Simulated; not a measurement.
Run report: NaH, elastic-constant calculation

NaH (Fm-3m, 2 atoms in the cell), computed with DFT, r2SCAN, PAW with the program's default frozen-core files, scalar-relativistic; elastic constants from stresses of strained cells, no spin polarisation.

The structure derives from an entry of the Crystallography Open Database. It belongs to a series of runs on one base structure; here: ions clamped, PAW files. Figures and captions count atoms from 1; the log counts them from 0 in places.

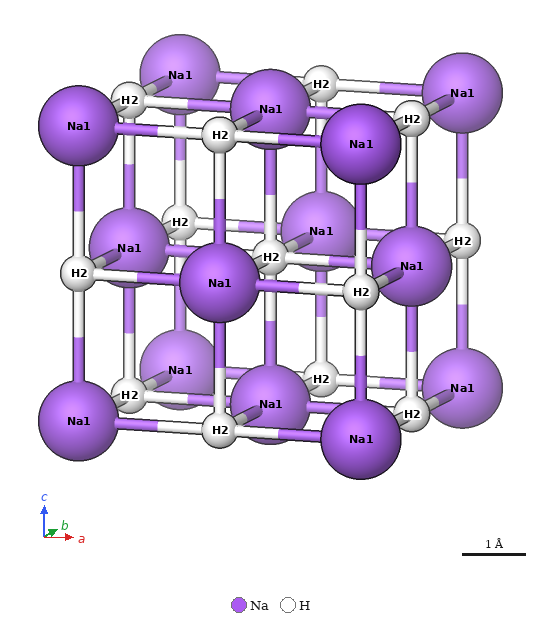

Fig. 1: The structure as given in the input (ball-and-stick view of the cell 4 times as large as that of the calculation, set on its symmetry axes, seen slightly off an axis; atoms are numbered from 1 in the order of the input). Near neighbours in the crystal (not all of them lie inside the picture): Na has 6 H at 2.40 Å; H has 6 Na at 2.40 Å.

Input
```yaml
crystal:
  lattice:
    - [0.0, 2.39721549244, 2.39721549244]
    - [2.39721549244, 0.0, 2.39721549244]
    - [2.39721549244, 2.39721549244, 0.0]
  atoms:
    - { symbol: Na, position: [0.0, 0.0, 0.0] }
    - { symbol: H, position: [0.5, 0.5, 0.5] }
kpoints:
  mp_grid: { grid: [8, 8, 8] }
scf:
  occupations: { method: fixed }
hamiltonian:
  xc: r2scan
  pseudopotentials: { kind: paw }
elastic:
  mode: clamped_ion
  stencil: two_point
  amplitude: 0.008
```

Run as:
```bash
dft run input.yaml --threads 1 --pin off --max-ram 2560MiB --backend cpu --events-out ev --progress --plain --runs-dir out
```

The program's output
```
Engine: dft, x86_64-unknown-linux-gnu
Pseudopotentials: kind: paw
Pseudopotential: Na, paw, valence charge 9, recommended cutoff 500 eV (meta_gga), Na.paw
Pseudopotential: H, paw, valence charge 1, recommended cutoff 500 eV (meta_gga), H.paw
Functional definition: r2SCAN
  parameter k0 = 0.174
  parameter k1 = 0.065
  parameter a1 = 4.9479
  exchange = r2scan_x(k0 = k0, k1 = k1, a1 = a1)
  correlation = r2scan_c
Crystal: 2 atoms, lattice volume = 27.552 Å³
Basis set: ecut = 500 eV, 725 PW (Γ), exchange–correlation on 100×100×100 points (64 copies of the dense FFT grid, shifted against one another)
Bands: 9, of which v1, the nominal top of the filled ones, is band 5 counted from 1 (4 counted from 0)
Symmetry: 48 space group operations
Space group: Fm-3m (ITA 225), of the structure as read, at distance tolerance 3.0e-5 Å
k-points: 29 of 512
Non-local potential: Na, projectors of the file, l = 0: 3, l = 1: 2, l = 2: 1
Non-local potential: H, projectors of the file, l = 0: 2, l = 1: 1
PAW form: soft (Blöchl's): semilocal exchange-correlation on the pseudo side does not see the compensation charge
PAW frozen core: Na, regenerated for the run's functional (the file was generated under x = pbe(κ = 0.804, μ = 0.2195149727645171), c = pbe(β = 0.06672455060314922))
PAW one-centre angular grid: Na, 302 points (default); XC on 339 of its mesh's 2595 points in the sphere
PAW one-centre angular grid: H, 302 points (default); XC on 160 Gauss nodes
Initial density: superposition of atomic densities (neutral atoms: chi_scale 0, normalization atom), corrected by the library's trained network
Initial wavefunctions: pseudopotential atomic-orbital guess
Functional: x = r2scan, c = r2scan; τ floored in thin density (d = 2e-4 eV/Å³)
SCF iter   1: F=—  HF=-1505.136728 eV  |F-HF|=—  |Δ(HF+E_count)|=         —  Δρ=7.78e-3  dr2=7.84e-3  dr2_τ=8.52e-4  ethr=1.77e-3  ⟨swp⟩=4.3  Hψ=1472  notcnv=0  defer=49
preconditioner: auto → none  [insulator: Δε(μ)=4.341 eV  Ē_g=12.013 eV  n_scr=8 (ndim 8)  ℏωp=10.0 eV  f_vac=0.000  ε∞_Penn≈1.7]
SCF iter   2: F=—  HF=-1505.136037 eV  |F-HF|=—  |Δ(HF+E_count)|=   6.90e-4  Δρ=1.74e-3  dr2=6.13e-4  dr2_τ=1.87e-4  ethr=7.84e-5  ⟨swp⟩=2.1  Hψ=704  notcnv=0  defer=50
SCF iter   3: F=—  HF=-1505.136255 eV  |F-HF|=—  |Δ(HF+E_count)|=   2.18e-4  Δρ=4.38e-4  dr2=2.26e-5  dr2_τ=5.41e-6  ethr=6.13e-6  ⟨swp⟩=3.0  Hψ=467  notcnv=0  defer=55
SCF iter   4: F=—  HF=-1505.136298 eV  |F-HF|=—  |Δ(HF+E_count)|=   4.34e-5  Δρ=1.32e-4  dr2=1.38e-6  dr2_τ=4.74e-7  ethr=2.26e-7  ⟨swp⟩=2.0  Hψ=463  notcnv=0  defer=32
SCF iter   5: F=—  HF=-1505.136301 eV  |F-HF|=—  |Δ(HF+E_count)|=   2.31e-6  Δρ=7.89e-6  dr2=9.18e-9  dr2_τ=4.78e-10  ethr=1.38e-8  ⟨swp⟩=2.0  Hψ=406  notcnv=0
SCF iter   6: F=—  HF=-1505.136301 eV  |F-HF|=—  |Δ(HF+E_count)|=   3.03e-9  Δρ=6.30e-7  dr2=7.44e-11  dr2_τ=4.27e-12  ethr=9.18e-11  ⟨swp⟩=2.8  Hψ=402  notcnv=0
SCF iter   7: F=—  HF=-1505.136301 eV  |F-HF|=—  |Δ(HF+E_count)|=  1.07e-10  Δρ=6.10e-8  dr2=1.08e-12  dr2_τ=3.78e-14  ethr=7.44e-13 (applied; sched 1.00e-12)  ⟨swp⟩=2.9  Hψ=406  notcnv=0
SCF iter   8: F=-1505.136301 eV  HF=-1505.136301 eV  |F-HF|=1.14e-12  |Δ(HF+E_count)|=  2.27e-13  Δρ=8.48e-9  dr2=8.86e-15  dr2_τ=9.32e-16  ethr=1.00e-12  ⟨swp⟩=6.6  Hψ=1187  notcnv=0
SCF 1 converged in 8 iterations: F = -1505.136301 eV  dr2 = 8.86e-15
  greatest PAW one-centre occupation: 1.000 electrons in one spin orbital (limit 2), on the Na atom at site 0 (counted from 0), in its partial waves of l = 0
Initial density: handed on by an earlier stage of this run
Initial wavefunctions: those handed on with the density
iter 1 solved again at ethr=1.00e-12 eV; its pass at ethr=3.10e-3 eV (dr2=2.06e-14 eV) is discarded
SCF iter   1: F=—  HF=-1505.136301 eV  |F-HF|=—  |Δ(HF+E_count)|=         —  Δρ=8.46e-9  dr2=8.76e-15  dr2_τ=9.14e-16  ethr=1.00e-12  ⟨swp⟩=2.0  Hψ=1758  notcnv=0
preconditioner: auto → none  [insulator: Δε(μ)=4.401 eV  Ē_g=12.022 eV  n_scr=8 (ndim 8)  ℏωp=10.0 eV  f_vac=0.000  ε∞_Penn≈1.7]
SCF iter   2: F=-1505.136301 eV  HF=-1505.136301 eV  |F-HF|=4.55e-13  |Δ(HF+E_count)|=  3.18e-12  Δρ=3.55e-9  dr2=1.53e-15  dr2_τ=1.54e-16  ethr=1.00e-12  ⟨swp⟩=4.0  Hψ=750  notcnv=0
SCF 2 converged in 2 iterations: F = -1505.136301 eV  dr2 = 1.53e-15
Crystal: 2 atoms, lattice volume = 27.331 Å³
Basis set: ecut = 500 eV, 709 PW (Γ), exchange–correlation on 100×100×100 points (64 copies of the dense FFT grid, shifted against one another)
Symmetry: 16 space group operations
k-points: 59 of 512
iter 1 solved again at ethr=9.67e-7 eV; its pass at ethr=3.10e-3 eV (dr2=9.67e-5 eV) is discarded
SCF iter   1: F=—  HF=-1505.135216 eV  |F-HF|=—  |Δ(HF+E_count)|=         —  Δρ=5.69e-4  dr2=9.73e-5  dr2_τ=1.98e-4  ethr=9.67e-7  ⟨swp⟩=2.0  Hψ=3804  notcnv=0  defer=112
preconditioner: auto → none  [insulator: Δε(μ)=4.424 eV  Ē_g=12.087 eV  n_scr=8 (ndim 8)  ℏωp=10.0 eV  f_vac=0.000  ε∞_Penn≈1.7]
SCF iter   2: F=—  HF=-1505.136015 eV  |F-HF|=—  |Δ(HF+E_count)|=   7.99e-4  Δρ=1.65e-4  dr2=6.91e-6  dr2_τ=2.97e-7  ethr=9.67e-7  ⟨swp⟩=2.0  Hψ=947  notcnv=0  defer=115
SCF iter   3: F=—  HF=-1505.136017 eV  |F-HF|=—  |Δ(HF+E_count)|=   1.39e-6  Δρ=4.61e-5  dr2=4.77e-7  dr2_τ=6.09e-8  ethr=6.91e-8  ⟨swp⟩=3.0  Hψ=825  notcnv=0  defer=7
SCF iter   4: F=—  HF=-1505.136017 eV  |F-HF|=—  |Δ(HF+E_count)|=   4.58e-7  Δρ=1.52e-5  dr2=3.91e-8  dr2_τ=2.26e-9  ethr=4.77e-9  ⟨swp⟩=2.0  Hψ=590  notcnv=0
SCF iter   5: F=—  HF=-1505.136017 eV  |F-HF|=—  |Δ(HF+E_count)|=   4.40e-8  Δρ=1.44e-6  dr2=3.32e-10  dr2_τ=1.31e-11  ethr=3.91e-10  ⟨swp⟩=2.9  Hψ=732  notcnv=0
SCF iter   6: F=—  HF=-1505.136017 eV  |F-HF|=—  |Δ(HF+E_count)|=  1.55e-11  Δρ=1.93e-7  dr2=5.54e-12  dr2_τ=5.32e-13  ethr=3.32e-12  ⟨swp⟩=2.0  Hψ=822  notcnv=0
SCF iter   7: F=-1505.136017 eV  HF=-1505.136017 eV  |F-HF|=4.55e-13  |Δ(HF+E_count)|=  4.77e-12  Δρ=1.11e-8  dr2=1.54e-14  dr2_τ=4.62e-15  ethr=1.00e-12  ⟨swp⟩=3.0  Hψ=1947  notcnv=0
SCF 3 converged in 7 iterations: F = -1505.136017 eV  dr2 = 1.54e-14
Crystal: 2 atoms, lattice volume = 27.772 Å³
iter 1 solved again at ethr=1.29e-9 eV; its pass at ethr=3.10e-3 eV (dr2=1.29e-7 eV) is discarded
SCF iter   1: F=—  HF=-1505.136024 eV  |F-HF|=—  |Δ(HF+E_count)|=         —  Δρ=8.84e-5  dr2=1.31e-7  dr2_τ=8.07e-8  ethr=1.29e-9  ⟨swp⟩=2.0  Hψ=3690  notcnv=0  defer=61
preconditioner: auto → none  [insulator: Δε(μ)=4.381 eV  Ē_g=11.969 eV  n_scr=8 (ndim 8)  ℏωp=10.0 eV  f_vac=0.000  ε∞_Penn≈1.7]
SCF iter   2: F=—  HF=-1505.136045 eV  |F-HF|=—  |Δ(HF+E_count)|=   2.03e-5  Δρ=4.37e-5  dr2=1.93e-8  dr2_τ=2.87e-7  ethr=1.29e-9  ⟨swp⟩=2.1  Hψ=757  notcnv=0  defer=64
SCF iter   3: F=—  HF=-1505.136051 eV  |F-HF|=—  |Δ(HF+E_count)|=   6.16e-6  Δρ=6.42e-6  dr2=3.91e-10  dr2_τ=6.13e-9  ethr=1.93e-10  ⟨swp⟩=2.0  Hψ=769  notcnv=0  defer=74
SCF iter   4: F=—  HF=-1505.136051 eV  |F-HF|=—  |Δ(HF+E_count)|=   1.35e-7  Δρ=1.05e-6  dr2=1.70e-11  dr2_τ=1.56e-10  ethr=3.91e-12  ⟨swp⟩=2.0  Hψ=826  notcnv=0  defer=73
SCF iter   5: F=—  HF=-1505.136051 eV  |F-HF|=—  |Δ(HF+E_count)|=   3.53e-9  Δρ=8.29e-8  dr2=1.15e-12  dr2_τ=2.89e-13  ethr=1.70e-13 (applied; sched 1.00e-12)  ⟨swp⟩=2.0  Hψ=826  notcnv=0  defer=75
SCF iter   6: F=-1505.136051 eV  HF=-1505.136051 eV  |F-HF|=4.55e-13  |Δ(HF+E_count)|=  5.68e-12  Δρ=1.51e-8  dr2=1.85e-14  dr2_τ=1.12e-14  ethr=1.00e-12  ⟨swp⟩=4.2  Hψ=1548  notcnv=0
SCF 4 converged in 6 iterations: F = -1505.136051 eV  dr2 = 1.85e-14
Crystal: 2 atoms, lattice volume = 27.551 Å³
Basis set: ecut = 500 eV, 721 PW (Γ), exchange–correlation on 100×100×100 points (64 copies of the dense FFT grid, shifted against one another)
Symmetry: 8 space group operations
k-points: 95 of 512
iter 1 solved again at ethr=9.93e-8 eV; its pass at ethr=3.10e-3 eV (dr2=9.93e-6 eV) is discarded
SCF iter   1: F=—  HF=-1505.135938 eV  |F-HF|=—  |Δ(HF+E_count)|=         —  Δρ=1.66e-4  dr2=7.47e-6  dr2_τ=6.04e-5  ethr=9.93e-8  ⟨swp⟩=2.2  Hψ=6106  notcnv=0  defer=179
preconditioner: auto → none  [insulator: Δε(μ)=4.378 eV  Ē_g=12.022 eV  n_scr=8 (ndim 8)  ℏωp=10.0 eV  f_vac=0.000  ε∞_Penn≈1.7]
SCF iter   2: F=—  HF=-1505.136169 eV  |F-HF|=—  |Δ(HF+E_count)|=   2.31e-4  Δρ=7.66e-5  dr2=1.78e-6  dr2_τ=1.71e-7  ethr=7.47e-8  ⟨swp⟩=2.0  Hψ=1520  notcnv=0  defer=190
SCF iter   3: F=—  HF=-1505.136170 eV  |F-HF|=—  |Δ(HF+E_count)|=   3.96e-7  Δρ=1.11e-5  dr2=1.98e-8  dr2_τ=1.02e-8  ethr=1.78e-8  ⟨swp⟩=2.0  Hψ=949  notcnv=0  defer=6
SCF iter   4: F=—  HF=-1505.136170 eV  |F-HF|=—  |Δ(HF+E_count)|=   4.91e-8  Δρ=4.80e-6  dr2=1.80e-9  dr2_τ=1.16e-9  ethr=1.98e-10  ⟨swp⟩=2.0  Hψ=1330  notcnv=0
SCF iter   5: F=—  HF=-1505.136170 eV  |F-HF|=—  |Δ(HF+E_count)|=   1.43e-8  Δρ=2.31e-6  dr2=3.85e-10  dr2_τ=2.95e-10  ethr=1.80e-11  ⟨swp⟩=2.0  Hψ=1330  notcnv=0
SCF iter   6: F=—  HF=-1505.136170 eV  |F-HF|=—  |Δ(HF+E_count)|=   4.18e-9  Δρ=4.78e-8  dr2=1.51e-13  dr2_τ=1.13e-13  ethr=3.85e-12  ⟨swp⟩=2.0  Hψ=1330  notcnv=0
SCF iter   7: F=-1505.136170 eV  HF=-1505.136170 eV  |F-HF|=0.00e0  |Δ(HF+E_count)|=  1.36e-12  Δρ=1.73e-8  dr2=2.39e-14  dr2_τ=1.09e-14  ethr=1.00e-12  ⟨swp⟩=4.0  Hψ=2660  notcnv=0
SCF 5 converged in 7 iterations: F = -1505.136170 eV  dr2 = 2.39e-14
iter 1 solved again at ethr=9.71e-11 eV; its pass at ethr=3.10e-3 eV (dr2=9.71e-9 eV) is discarded
SCF iter   1: F=—  HF=-1505.136162 eV  |F-HF|=—  |Δ(HF+E_count)|=         —  Δρ=4.36e-5  dr2=9.69e-9  dr2_τ=6.29e-9  ethr=9.71e-11  ⟨swp⟩=2.2  Hψ=5966  notcnv=0  defer=103
preconditioner: auto → none  [insulator: Δε(μ)=4.377 eV  Ē_g=12.022 eV  n_scr=8 (ndim 8)  ℏωp=10.0 eV  f_vac=0.000  ε∞_Penn≈1.7]
SCF iter   2: F=—  HF=-1505.136168 eV  |F-HF|=—  |Δ(HF+E_count)|=   5.59e-6  Δρ=2.18e-5  dr2=2.30e-9  dr2_τ=8.14e-8  ethr=9.69e-11  ⟨swp⟩=2.0  Hψ=1330  notcnv=0  defer=104
SCF iter   3: F=—  HF=-1505.136170 eV  |F-HF|=—  |Δ(HF+E_count)|=   1.90e-6  Δρ=8.62e-7  dr2=3.02e-11  dr2_τ=9.72e-11  ethr=2.30e-11  ⟨swp⟩=2.0  Hψ=1276  notcnv=0  defer=105
SCF iter   4: F=—  HF=-1505.136170 eV  |F-HF|=—  |Δ(HF+E_count)|=   2.53e-9  Δρ=1.48e-7  dr2=2.44e-12  dr2_τ=8.26e-13  ethr=3.02e-13 (applied; sched 1.00e-12)  ⟨swp⟩=2.0  Hψ=1285  notcnv=0  defer=105
SCF iter   5: F=—  HF=-1505.136170 eV  |F-HF|=—  |Δ(HF+E_count)|=  3.02e-11  Δρ=2.78e-8  dr2=1.11e-13  dr2_τ=6.66e-15  ethr=2.44e-14 (applied; sched 1.00e-12)  ⟨swp⟩=2.1  Hψ=1220  notcnv=0  defer=105
SCF iter   6: F=-1505.136170 eV  HF=-1505.136170 eV  |F-HF|=4.55e-13  |Δ(HF+E_count)|=  2.27e-13  Δρ=6.71e-9  dr2=8.77e-15  dr2_τ=1.51e-15  ethr=1.00e-12  ⟨swp⟩=3.9  Hψ=2268  notcnv=0
SCF 6 converged in 6 iterations: F = -1505.136170 eV  dr2 = 8.77e-15
SCF converged after 2 iterations
Free energy (F): -1505.136301 eV
Harris-Foulkes:  -1505.136301 eV  (|F-HF|=4.55e-13)
Internal energy: -1505.136301 eV  (E = F + TS)
E sigma→0 (E₀):  -1505.136301 eV
Fermi energy:    0.622870 eV
--- Per-component energies (eV) ---
  E_band       = -237.599264
  E_kinetic    = 134.465890
  E_local      = -1323.961733  (includes V_loc(G=0)·N_el)
  E_nonlocal   = 117.388245
  E_hartree    = 475.218897
  E_xc         = -46.017217
  E_vxc        = -67.851900  (∫ρ·V_xc dr)
  E_paw        = -268.168259  (= ΣΔE_a)
  E_vpaw       = -53.388805  (= ΣTr[D̂ρ^β])
  E_aug_tail   = -0.000435  (compensation charges beyond the density's cutoff)
  E_vtau       = 5.311679  (kinetic-family band-sum trace: ∫τ·v_τ [+ j·A + Jᵃ·Aᵃ] dr)
  E_ewald      = -594.035421
  E_core_change = -0.026267  (= ΣΔE_core)
  E_smearing   = -0.000000  (= −TS)
  E_closure    = 0.000000  (closes the sum)
  Σ components = -1505.136301   (vs F -1505.136301, Δ=0.00e0)
--- Forces (eV/Å), atoms counted from 1 ---
  atom   1  Na    -0.00000000     0.00000000     0.00000000
  atom   2  H      0.00000000    -0.00000000     0.00000000
  max |Σ_I F_I| component: 9.80e-30 eV/Å
--- Stress (GPa, compression-positive) ---
        0.006921       0.000000      -0.000000
       -0.000000       0.006921      -0.000000
       -0.000000      -0.000000       0.006921
  P = ⅓ Tr σ = 0.0069 GPa (0.069 kbar)
--- Band table (eV; the first three rows and the last of 29) ---
  k-point 0: bands = ["-51.7706", "-22.1449", "-22.1449", "-22.1449", "-3.0214", "12.2570", "17.3880", "17.3880", "17.3880"]
  k-point 1: bands = ["-51.7696", "-22.1594", "-22.1466", "-22.1466", "-2.7458", "11.2111", "14.6797", "16.4544", "16.4544"]
  k-point 2: bands = ["-51.7672", "-22.1939", "-22.1505", "-22.1505", "-1.9659", "8.6382", "13.2373", "15.5665", "15.5665"]
  k-point 28: bands = ["-51.7617", "-22.2038", "-22.2038", "-22.1798", "0.6229", "7.3070", "7.3070", "9.9705", "18.5549"]
--- Elastic constants: 2 strain directions × 2 members + reference (group order 48) ---
  dense FFT box of the reference and of every strained cell: 25×25×25
  strains applied: 11, 23; error gains: componentwise 1.00 (the most a stress slope's error grows in a printed constant), spectral 1.73 (1 for all six strains in a standard setting)
  C = ∂σ_k/∂η_j (tension-positive GPa; Voigt order 11 22 33 23 13 12):
        49.107     12.092     12.092     -0.000     -0.000      0.000
        12.092     49.107     12.092      0.000     -0.000     -0.000
        12.092     12.092     49.107     -0.000      0.000      0.000
         0.000      0.000      0.000     24.037     -0.000     -0.000
        -0.000     -0.000      0.000      0.000     24.037      0.000
        -0.000      0.000     -0.000     -0.000     -0.000     24.037
  reference stress σ⁰ (GPa):     -0.007     -0.007     -0.007     -0.000     -0.000     -0.000
  C* (energy form; C + prestress term) asymmetry max|C*_kj − C*_jk| = 1.243e-14 GPa — a small one proves nothing (zero by symmetry where the batch's group is 432, −43m or m−3m); a large one is finite-difference/SCF noise where every solve meets its electron count
  moduli (Voigt/Reuss/Hill, GPa): K = 24.43/24.43/24.43   G = 21.83/21.47/21.65   E = 50.14   ν = 0.158
  mechanically stable: yes (min eigenvalue of sym C = 24.04 GPa)
  strain η (Voigt 11):  stress-route row diagonal C_11 = 49.11 GPa, energy-path curvature d²(F+E_count+ΔE)/dδ²/Ω₀ = 49.11 GPa
         δ    σ_11 (GPa)             F (eV)   n_scf  n_hpsi   n_pw
    -8.000e-3      -0.4155       -1505.1360174       7   10375    709
     8.000e-3       0.3702       -1505.1360510       6    9124    725
  strain η (Voigt 23):  stress-route row diagonal C_44 = 24.04 GPa, energy-path curvature d²(F+E_count+ΔE)/dδ²/Ω₀ = 24.04 GPa
         δ    σ_23 (GPa)             F (eV)   n_scf  n_hpsi   n_pw
    -8.000e-3      -0.1923       -1505.1361697       7   16365    721
     8.000e-3       0.1923       -1505.1361697       6   14485    721
```

File elastic.tsv
```
# convention: tension-positive GPa; Voigt order 11 22 33 23 13 12; engineering shear strains; stresses and constants hold the Pulay correction, whose part of sigma0, of c and of each member's stress the lines and columns named pulay_correction_..._gpa give (of
# sigma0_gpa = -6.9215455778e-3 -6.9215455778e-3 -6.9215455778e-3 -9.2644447322e-17 -1.3896667098e-16 -1.3896667098e-16
# pulay_correction_sigma0_gpa = -2.6567694812e-2 -2.6567694812e-2 -2.6567694812e-2 -5.6545683180e-21 -3.3927409908e-20 1.1309136636e-20
# c_energy_asymmetry_gpa = 1.2434497876e-14
# group_order = 48
# error_gain_componentwise = 1.0000000000e0	error_gain_spectral = 1.7320508076e0
# k_voigt_gpa = 2.4430502864e1	k_reuss_gpa = 2.4430502864e1	k_hill_gpa = 2.4430502864e1
# g_voigt_gpa = 2.1825173642e1	g_reuss_gpa = 2.1470957114e1	g_hill_gpa = 2.1648065378e1
# youngs_gpa = 5.0135659030e1	poisson = 1.5797088918e-1
# min_eigenvalue_gpa = 2.4037123409e1	stable = true
# k	c_k1_gpa	c_k2_gpa	c_k3_gpa	c_k4_gpa	c_k5_gpa	c_k6_gpa	c_energy_k1_gpa	c_energy_k2_gpa	c_energy_k3_gpa	c_energy_k4_gpa	c_energy_k5_gpa	c_energy_k6_gpa	pulay_correction_c_k1_gpa	pulay_correction_c_k2_gpa	pulay_correction_c_k3_gpa	pulay_correction_c_k4_gpa	pu
```

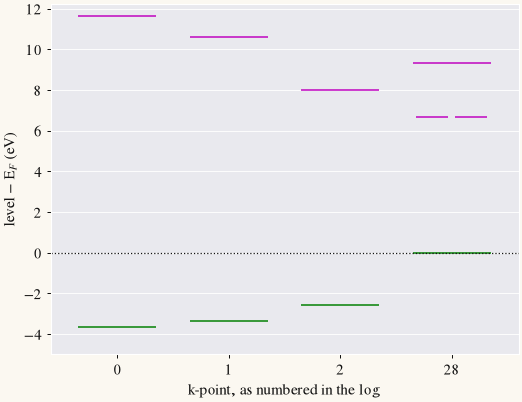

Fig. 2: Kohn–Sham levels near the Fermi level (dotted) at the few k-points that the log prints; levels within 0.02 eV of each other stand side by side. Among these points the highest filled and lowest empty levels are 6.68 eV apart; the gap on the full mesh, 4.40 eV, has an edge at a point that isn't printed.

Summary

| quantity | value |
| --- | --- |
| outcome | converged |
| space group (tolerance 0.01 Å) | Fm-3m (225) |
| electrons treated | 10 |
| free energy | −1505.1363 eV |
| Fermi energy | 0.623 eV |
| gap on the k-point mesh | 4.40 eV |
| pressure | 0.01 GPa |
| largest force (length of the vector) | under 0.001 eV/Å |
| hardware | 1 thread of Intel Xeon (Granite Rapids), 64 GiB of memory available, shared host |
| wall time | 7.7 s |
| peak memory | 0.42 GiB |
